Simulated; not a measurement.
## SiNH3F4: geometry relaxation

SiNH3F4, computed with RKS PBE0-D4/def2-SVP.

The input holds or restrains some coordinates. Figures and captions count atoms from 1; the log counts them from 0 in places.

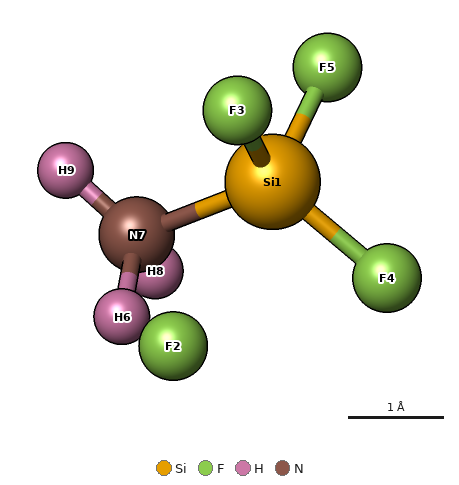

Figure 1. The starting structure (ball-and-stick view, seen at a tilt; atoms are numbered from 1 in the order of the input). Bond lengths as drawn: F–Si 1.57 to 1.60 Å, H–N 1.01 to 1.27 Å and N–Si 1.79 Å.

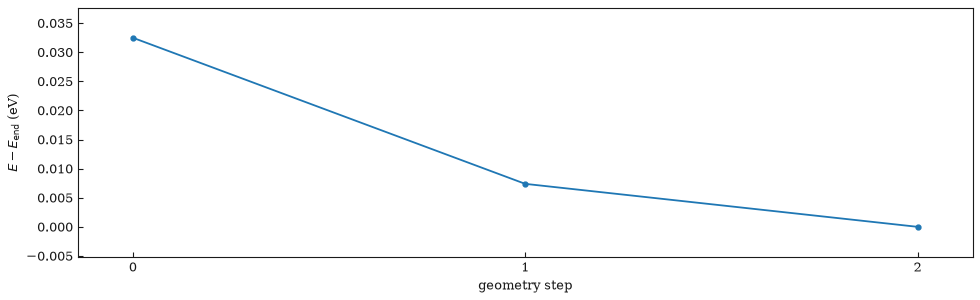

Figure 2. Progress of the restrained relaxation, step by step (the first geometry is step 0 here and step 1 in the log).

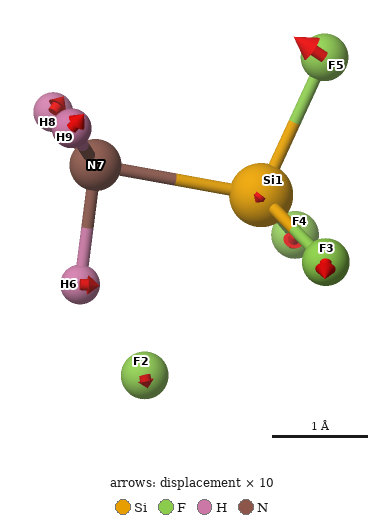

Figure 3. The starting structure with the displacements as red arrows, magnified 10 times (ball-and-stick view, seen on its broad side). The two geometries are laid on each other by the best rigid fit. The largest move after the best rigid fit is that of F5, 0.040 Å. Largest moves by element: F 0.040 Å, H 0.022 Å, Si 0.010 Å, N 0.004 Å. Among the contacts that change: Si1–F3 1.574 → 1.592 Å, Si1–F5 1.598 → 1.614 Å, N7–H8 1.013 → 1.021 Å. After 2 geometry steps the energy has fallen by 0.032 eV. Largest force component left free by the constraints: 0.79 eV/Å at the start, 0.028 eV/Å at the end. (Atoms are counted from 1 in the order of the input.)

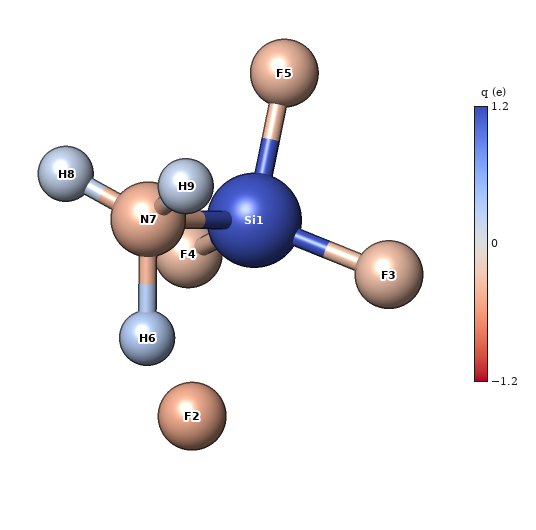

Figure 4. Mulliken charges, as the colour of each atom (ball-and-stick view, seen at a tilt; atoms are numbered from 1 in the order of the input). By element: Si +1.13, F −0.45 to −0.31, H +0.18 to +0.30 and N −0.39 e.

The input and output of the run follow.

**The input**
```yaml
crystal:
  periodic: [false, false, false]
  atoms:
    - {symbol: Si, position_ang: [-0.712800, 0.414400, -0.032700]}
    - {symbol: F, position_ang: [-0.314000, -1.681300, -0.779500]}
    - {symbol: F, position_ang: [-1.043200, 0.682700, -1.548100]}
    - {symbol: F, position_ang: [-1.740300, -0.323800, 0.903800]}
    - {symbol: F, position_ang: [-0.773800, 1.897400, 0.558600]}
    - {symbol: H, position_ang: [0.658100, -1.192700, -0.302700]}
    - {symbol: N, position_ang: [0.981800, -0.089000, 0.242600]}
    - {symbol: H, position_ang: [1.263000, -0.155900, 1.213500]}
    - {symbol: H, position_ang: [1.681200, 0.448200, -0.255600]}
basis:
  gaussian: {orbitals: def2-SVP}
hamiltonian: {xc: pbe0, dispersion: d4}
relax: {f_tol: 0.04, max_steps: 150, escape_saddle: false, constraints: [{distance: [0, 6]}, {distance: [1, 5]}, {distance: [0, 1]}, {distance: [5, 6]}]}
```

Launched with:
```bash
dft run in.yaml --threads 8 --pin off --events-out ev --progress --plain --max-ram 19148MiB
```

**Output**
```
Functional definition: PBE0
  name "PBE0"
  cite "Adamo & Barone, J. Chem. Phys. 110, 6158 (1999) doi:10.1063/1.478522"
  cite "Perdew, Burke & Ernzerhof, Phys. Rev. Lett. 77, 3865 (1996) doi:10.1103/PhysRevLett.77.3865"
  parent pbe
  parameter a = 0.25
  parameter kappa = 0.804
  parameter beta = 0.06672455060314922
  exchange = (1 - a)*pbe_x(kappa = kappa, mu = beta*pi^2/3) + a*exact_x
  correlation = pbe_c(beta = beta)
1045 factors; integrals over basis functions are off by at most 3.5e-4 eV
mean field evaluation 1: about -20255.2438 eV, gradient 6.5e1 eV
mean field evaluation 2: about -20251.8039 eV, gradient 8.0e1 eV
mean field evaluation 4: about -20261.9821 eV, gradient 2.1e0 eV
mean field evaluation 8: about -20262.0094 eV, gradient 1.2e-1 eV
mean field -20262.00943506 eV, -744.6151126551 hartree, gradient 6.6e-5 eV, S^2 0.000000; 0 other end points of the search recorded, 0 dependent functions left out
the calculation of the forces begins
reference -20262.00945555 eV, -744.6151134082 hartree; 30, 30 occupied and 73, 73 virtual orbitals, 1045 factors
relax step   1: F+E_penalty+E_count = -20262.15253658 eV  Δ(F+E_penalty+E_count) = +0.000e0 eV  max|allowed force component| = 7.881e-1 eV/Å  Δτ_max = 0.0000 Å  (24 SCF iters, accepted)
  distance Si 0 - N 6 held at 1.789098 Å   reaction = +1.4549e-1 eV/Å
  distance F 1 - H 5 held at 1.187875 Å   reaction = +1.2353e0 eV/Å
  distance Si 0 - F 1 held at 2.260246 Å   reaction = +6.5618e-1 eV/Å
  distance H 5 - N 6 held at 1.272905 Å   reaction = +1.9187e-2 eV/Å
these checks for a lower state are left out or cut short: starts, cluster_reference, orbital_swaps, neighbouring_geometries, increment
1045 factors; integrals over basis functions are off by at most 3.5e-4 eV
mean field evaluation 16: about -20262.0086 eV, gradient 1.7e0 eV
mean field -20262.03503413 eV, -744.6160534037 hartree, gradient 1.2e-5 eV, S^2 0.000000; 0 other end points of the search recorded, 0 dependent functions left out
the calculation of the forces begins
reference -20262.03505457 eV, -744.6160541549 hartree; 30, 30 occupied and 73, 73 virtual orbitals, 1045 factors
relax step   2: F+E_penalty+E_count = -20262.17764028 eV  Δ(F+E_penalty+E_count) = -2.510e-2 eV  max|allowed force component| = 4.128e-1 eV/Å  Δτ_max = 0.0243 Å  (28 SCF iters, accepted)
  distance Si 0 - N 6 held at 1.789098 Å   reaction = -2.8779e-2 eV/Å
  distance F 1 - H 5 held at 1.187875 Å   reaction = +1.2461e0 eV/Å
  distance Si 0 - F 1 held at 2.260246 Å   reaction = +6.5710e-1 eV/Å
  distance H 5 - N 6 held at 1.272905 Å   reaction = -6.8537e-2 eV/Å
these checks for a lower state are left out or cut short: starts, cluster_reference, orbital_swaps, neighbouring_geometries, increment
1045 factors; integrals over basis functions are off by at most 3.6e-4 eV
mean field -20262.04253581 eV, -744.6163290855 hartree, gradient 1.2e-5 eV, S^2 0.000000; 0 other end points of the search recorded, 0 dependent functions left out
the calculation of the forces begins
reference -20262.04255622 eV, -744.6163298354 hartree; 30, 30 occupied and 73, 73 virtual orbitals, 1045 factors
relax step   3: F+E_penalty+E_count = -20262.18502531 eV  Δ(F+E_penalty+E_count) = -7.385e-3 eV  max|allowed force component| = 2.785e-2 eV/Å  Δτ_max = 0.0194 Å  (29 SCF iters, accepted)
  distance Si 0 - N 6 held at 1.789098 Å   reaction = -1.7728e-1 eV/Å
  distance F 1 - H 5 held at 1.187875 Å   reaction = +1.2341e0 eV/Å
  distance Si 0 - F 1 held at 2.260246 Å   reaction = +6.2548e-1 eV/Å
  distance H 5 - N 6 held at 1.272905 Å   reaction = -9.8352e-2 eV/Å
1045 factors; integrals over basis functions are off by at most 3.6e-4 eV
mean field evaluation 32: about -20255.2855 eV, gradient 6.4e1 eV
mean field -20262.04253581 eV, -744.6163290855 hartree, gradient 1.2e-5 eV, S^2 0.000000; 1 other end points of the search recorded, 0 dependent functions left out
the calculation of the forces begins
reference -20262.04255622 eV, -744.6163298354 hartree; 30, 30 occupied and 73, 73 virtual orbitals, 1045 factors
Total energy: -20262.18504572 eV, -744.6215662278 hartree
Atom 0 at    -0.710346     0.405431    -0.035636 Å, force    -0.032773    -0.532025    -0.227819 eV/Å
Atom 1 at    -0.321974    -1.691021    -0.785811 Å, force     0.892813     1.103324     0.706556 eV/Å
Atom 2 at    -1.042579     0.674071    -1.569445 Å, force    -0.022016    -0.001022     0.001211 eV/Å
Atom 3 at    -1.747921    -0.344142     0.911305 Å, force    -0.018419     0.004176    -0.011481 eV/Å
Atom 4 at    -0.736271     1.900975     0.570771 Å, force     0.011436     0.000427     0.003527 eV/Å
Atom 5 at     0.638992    -1.184705    -0.304942 Å, force    -1.020496    -0.617851    -0.543580 eV/Å
Atom 6 at     0.986044    -0.089724     0.243562 Å, force     0.219769     0.020669     0.070958 eV/Å
Atom 7 at     1.255810    -0.140444     1.226903 Å, force    -0.011473     0.016384    -0.012160 eV/Å
Atom 8 at     1.678246     0.469560    -0.256808 Å, force    -0.018841     0.005919     0.012787 eV/Å
Dipole moment:     0.905850     0.257603     0.363480 e Å
```

**Trajectory as extended XYZ (Å, eV, eV/Å), 3 frames, from step=1 to step=3**
```
9
Properties=species:S:1:pos:R:3:forces:R:3 step=1 energy=-20262.15254
Si   -0.7128    0.4144   -0.0327    0.4970  -0.8295  -0.1972
F    -0.3140   -1.6813   -0.7795    0.8446   0.9142   0.6152
F    -1.0432    0.6827   -1.5481   -0.1460   0.0450  -0.7881
F    -1.7403   -0.3238    0.9038   -0.4932  -0.4562   0.4357
F    -0.7738    1.8974    0.5586    0.1548   0.5911   0.2869
H     0.6581   -1.1927   -0.3027   -1.2118  -0.4420  -0.5266
N     0.9818   -0.0890    0.2426    0.1135  -0.0954  -0.0016
H     1.2630   -0.1559    1.2135    0.0438   0.0273   0.3517
H     1.6812    0.4482   -0.2556    0.1973   0.2454  -0.1761
9
Properties=species:S:1:pos:R:3:forces:R:3 step=2 energy=-20262.17764
Si   -0.7104    0.4077   -0.0347    0.2285  -0.6414  -0.1974
F    -0.3231   -1.6888   -0.7852    0.9053   1.0932   0.7059
F    -1.0404    0.6749   -1.5590   -0.0872   0.0316  -0.4128
F    -1.7414   -0.3371    0.9066   -0.2691  -0.2311   0.2286
F    -0.7537    1.8962    0.5638    0.0680   0.3245   0.1527
H     0.6369   -1.1810   -0.3040   -1.0241  -0.6266  -0.5483
N     0.9861   -0.0868    0.2448    0.1794  -0.0349   0.0380
H     1.2623   -0.1469    1.2238   -0.0162   0.0199   0.0712
H     1.6837    0.4617   -0.2562    0.0154   0.0648  -0.0378
9
Properties=species:S:1:pos:R:3:forces:R:3 step=3 energy=-20262.18502
Si   -0.7103    0.4054   -0.0356   -0.0328  -0.5320  -0.2278
F    -0.3220   -1.6910   -0.7858    0.8928   1.1033   0.7066
F    -1.0426    0.6741   -1.5694   -0.0220  -0.0010   0.0012
F    -1.7479   -0.3441    0.9113   -0.0184   0.0042  -0.0115
F    -0.7363    1.9010    0.5708    0.0114   0.0004   0.0035
H     0.6390   -1.1847   -0.3049   -1.0205  -0.6179  -0.5436
N     0.9860   -0.0897    0.2436    0.2198   0.0207   0.0710
H     1.2558   -0.1404    1.2269   -0.0115   0.0164  -0.0122
H     1.6782    0.4696   -0.2568   -0.0188   0.0059   0.0128
```

**Results in brief**

- outcome: converged under the restraints of the input
- total energy: −20262.1850 eV
- mean-field energy: −20262.0426 eV
- dispersion energy: −0.1425 eV
- SCF solution under orbital rotations: stable
- largest force (length of the vector) at the end, held atoms and coordinates included: 1.585 eV/Å
- dipole moment: 4.85 D
- hardware: 8 threads of Arm Neoverse V1, 23 GiB of memory available, shared host
- wall time: 3 s (CPU time 20 s)
- peak memory: 0.23 GiB
